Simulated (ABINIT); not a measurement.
# LiCl (Fm-3m): Bethe-Salpeter spectra with ABINIT, part 3 of 3

Aim: the absorption spectrum of LiCl (Fm-3m) with electron-hole interaction, and what each part of the kernel does.

ABINIT 10.8.3; PBE and many-body steps on it, plane waves. Known limits of the many-body steps: not at the basis limit; bindings not settled in the k mesh.

So far. Step 12 (Empty states on the mesh, 10×10×10 mesh, 19 bands): On this mesh the gap is 6.310 eV.

## (14) Window without empty bands

Level of this step: Bethe-Salpeter equation on PBE with a scissors shift, plane waves, norm-conserving pseudopotentials (ABINIT).

Contents of run.abi:

```
acell 3*1.0 Angstrom
rprim 
  0.000000000000 2.571500000000 2.571500000000
  2.571500000000 0.000000000000 2.571500000000
  2.571500000000 2.571500000000 -0.000000000000
ntypat 2
znucl 3 17
natom 2
typat 1 2
xred 
  0.000000000000 0.000000000000 0.000000000000
  0.500000000000 0.500000000000 0.500000000000
pp_dirpath "pseudos"
pseudos "Li.upf, Cl.upf"
ecut 33
ngkpt 6 6 6
nshiftk 1
shiftk 0 0 0
kptopt 1
chksymbreak 0
istwfk *1
occopt 1
irdwfk 1
optdriver 99
bs_calctype 1
mbpt_sciss 2.723 eV
bs_loband 3
nband 5
bs_exchange_term 1
bs_coulomb_term 11
bs_coupling 0
bs_algorithm 1
bs_freq_mesh 0 12 0.1 eV
zcut 0.15 eV
ecuteps 4
ecutwfn 16.5
inclvkb 2
irdscr 1
indata_prefix "in"
outdata_prefix "out"
tmpdata_prefix "tmp"
```

Launch:

```console
OMP_NUM_THREADS=1 mpirun -n 8 abinit run.abi > log
```

Numbers of over 12 decimals in the logs are rounded to 6 here.

Output:

```text
.Version 10.8.3 of ABINIT. v10.8.2 released Aug 2026.

 Symmetries : space group Fm -3 m (#225); Bravais cF (face-center cubic)
================================================================================
 Values of the parameters that define the memory need of the present run
     intxc =       0    ionmov =       0      iscf =       7    lmnmax =       6
     lnmax =       6     mgfft =      27  mpssoang =       3    mqgrid =    3001
     natom =       2  nloc_mem =       1    nspden =       1   nspinor =       1
    nsppol =       1      nsym =      48    n1xccc =    2501    ntypat =       2
    occopt =       1   xclevel =       2
-    mband =           5        mffmem =           1         mkmem =           2
       mpw =         754          nfft =       19683          nkpt =          16
================================================================================
  Rough estimation (10% accuracy) of disk space for files :
================================================================================

--------------------------------------------------------------------------------
------------- Echo of variables that govern the present computation ------------
--------------------------------------------------------------------------------
 -outvars: echo values of preprocessed input variables --------
            acell      1.8897261259E+00  1.8897261259E+00  1.8897261259E+00 Bohr

     bs_algorithm           1
     bs_freq_mesh      0.00000000E+00  4.40991866E-01  3.67493222E-03 Hartree
        bs_loband           3
      chksymbreak           0
             ecut      1.65000000E+01 Hartree
          ecuteps      4.00000000E+00 Hartree
          ecutwfn      1.65000000E+01 Hartree
-          fftalg         312
           irdscr           1
[...]
-  3.00000   3.00000  171031                  znucl, zion, pspdat
12 -101130 1 -1 1944                          pspcod,pspxc,lmax,lloc,mmax
     nproj     2     2     0
  pspatm : epsatm=    2.74360059
         --- l  ekb(1:nproj) -->
[...]
pspatm: atomic psp has been read  and splines computed

- Cl Generated using ONCVPSP code by D. R. Hamann
- 17.00000   7.00000  171031                  znucl, zion, pspdat
12 -101130 2 -1 1028                          pspcod,pspxc,lmax,lloc,mmax
     nproj     2     2     2
  pspatm : epsatm=    9.12776517
         --- l  ekb(1:nproj) -->
[...]
1    3.821713    1.107519
             2   -2.938609   -0.805455
 pspatm: atomic psp has been read  and splines computed

   1.18713658E+02                                ecore*ucvol(ha*bohr**3)
--------------------------------------------------------------------------------

 ==== K-mesh for the wavefunctions ====
 Number of points in the irreducible wedge :    16
 Reduced coordinates and weights :

     1)     0.00000000E+00  0.00000000E+00  0.00000000E+00       0.00463
     2)     1.66666667E-01  0.00000000E+00  0.00000000E+00       0.03704
     3)     3.33333333E-01  0.00000000E+00  0.00000000E+00       0.03704
[...]
Together with 48 symmetry operations and time-reversal symmetry
 yields   216 points in the full Brillouin Zone.

 ==== Q-mesh for the screening function ====
 Number of points in the irreducible wedge :    16
 Reduced coordinates and weights :

[...]
15)    -3.33333333E-01  3.33333333E-01  1.66666667E-01       0.11111
    16)    -3.33333333E-01  5.00000000E-01  1.66666667E-01       0.05556

 Together with 48 symmetry operations and time-reversal symmetry
 yields   216 points in the full Brillouin Zone.

--- !ERROR
message: |
    BSp%nbnds cannot be smaller than homo
    while BSp%nbnds = 5 and Dtset%nelect =    10.00

--- !ERROR
message: |
    BSp%nbnds cannot be smaller than homo
    while BSp%nbnds = 5 and Dtset%nelect =    10.00

--- from the log ---
BSp%nbnds cannot be smaller than homo
    while BSp%nbnds = 5 and Dtset%nelect =    10.00
```

Run time: 1.8 s. Hardware: 8 MPI ranks of AMD EPYC 7B13 (Zen 3), shared host; peak memory 0.06 GiB.

The run stopped with an error after 1.8 s.

The program's words: BSp%nbnds cannot be smaller than homo while BSp%nbnds = 5 and Dtset%nelect =    10.00

The fault put into this input: window without empty bands.

## (15) The runs together

Times are wall times on 8 MPI ranks of AMD EPYC 7B13 (Zen 3), shared host, good to a factor of about two.

| run | mesh | transitions | broadening (eV) | direct gap (eV) | lowest state (eV) | binding (eV) | mesh cell's term (eV) | tallest peak (eV) | height | time |
| --- | --- | --- | --- | --- | --- | --- | --- | --- | --- | --- |
| excitons | 6×6×6 | 1944 | 0.15 | 9.008 | 8.060 | 0.948 | 0.764 | 8.60 | 8.44 | 38 s |
| triplet (no exchange term) | 6×6×6 | 1296 | 0.15 | 9.008 | 7.997 | 1.011 | 0.764 | - | - | 15 s |
| beyond Tamm-Dancoff | 6×6×6 | 1296 | 0.15 | 9.008 | 8.070 | 0.938 | 0.764 | 8.60 | 8.21 | 77 s |
| model screening | 6×6×6 | 1944 | 0.15 | 9.008 | - | - | 0.712 | 8.70 | 10.1 | 17 s |
| denser, shifted k mesh (8×8×8) | 8×8×8 | 6144 | 0.15 | 9.050 | - | - | 0.534 | 8.30 | 11.7 | 4 min |
| denser, shifted k mesh (10×10×10) | 10×10×10 | 6000 | 0.15 | 9.035 | - | - | 0.427 | 8.40 | 9.78 | 4.1 min |

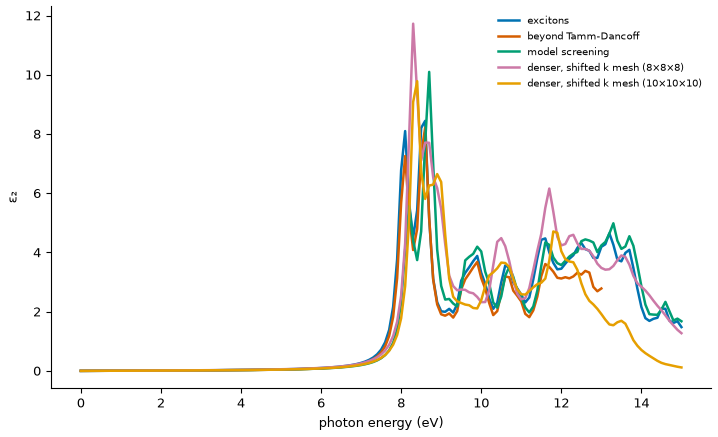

The spectra of the runs.

## (16) Outcome

| Item | Value |
| --- | --- |
| excitons | lowest state 8.060 eV (not settled in the k mesh) |
| triplet (no exchange term) | lowest state 7.997 eV (not settled in the k mesh) |
| beyond Tamm-Dancoff | lowest state 8.070 eV (not settled in the k mesh) |
| model screening | tallest peak 8.7 eV |
| denser, shifted k mesh (8×8×8) | tallest peak 8.3 eV |
| denser, shifted k mesh (10×10×10) | tallest peak 8.4 eV |

**Reading.** On the 6×6×6 mesh the lowest exciton lies at 8.060 eV, 0.948 eV below the direct gap; one cell of the mesh carries a screened Coulomb term of 0.76 eV, so this binding is not shown settled. Triplet (no exchange term), against «excitons (6×6×6)»: the lowest state moves by −0.063 eV (keys changed: nband, bs_exchange_term and bs_freq_mesh). Triplets are dark. Beyond Tamm-Dancoff, against «excitons (6×6×6)»: the lowest state moves by +0.010 eV (keys changed: nband, bs_coupling and bs_freq_mesh). Model screening, against «excitons (6×6×6)»: the tallest peak goes from 8.60 eV to 8.70 eV (keys changed: bs_coulomb_term, bs_algorithm, irdscr, mdf_epsinf, irdden, bs_haydock_niter and bs_haydock_tol). Denser, shifted k mesh (8×8×8), against «model screening (6×6×6)»: the tallest peak goes from 8.70 eV to 8.30 eV (keys changed: ngkpt, shiftk, kptopt, nband, ecuteps and the band window). Denser, shifted k mesh (10×10×10), against «denser, shifted k mesh (8×8×8)»: the tallest peak goes from 8.30 eV to 8.40 eV (keys changed: ngkpt, nband and the band window). For «beyond Tamm-Dancoff» the program prints the energy to 0.01 eV alone, so further digits and smaller shifts mean nothing. A rigid shift treats all transitions alike. In the G0W0 table the openings from the upper filled bands to the empty bands at the same k run from +2.72 to +3.21 eV (median +3.21), where the shift is +2.72 eV, so peaks stand off by such differences. Lines within a few meV of each other can be one level split by numerical noise, or distinct levels. Screening is static and electronic alone, and only transitions inside the band window count.

[Paths, hosts, dates, memory and timing lines, banners, echoed tables and standing remarks are left out of the program output.]

[Logs are printed without paths, hosts, clocks, repeated set-up lines and the standing remarks that a program may print on its own settings, such as how far it seeks lower states.]

[Runs of the session that timed out or met a known fault of the program may be left out.]

[Hosts, paths, dates, database ids (printed as entryN), source tags and the programs' standing remarks are cut or masked in the printed files.]

[G0W0 gaps are taken among the corrected bands and points alone; a level outside them can change the order at an edge.]

[Where the unnamed code stands beside ABINIT at settings called matched, ABINIT's density can come from a denser mesh and the files from another edition; pairs whose starting gaps differed by over 0.03 eV were left out, so agreement reads better than it is.]
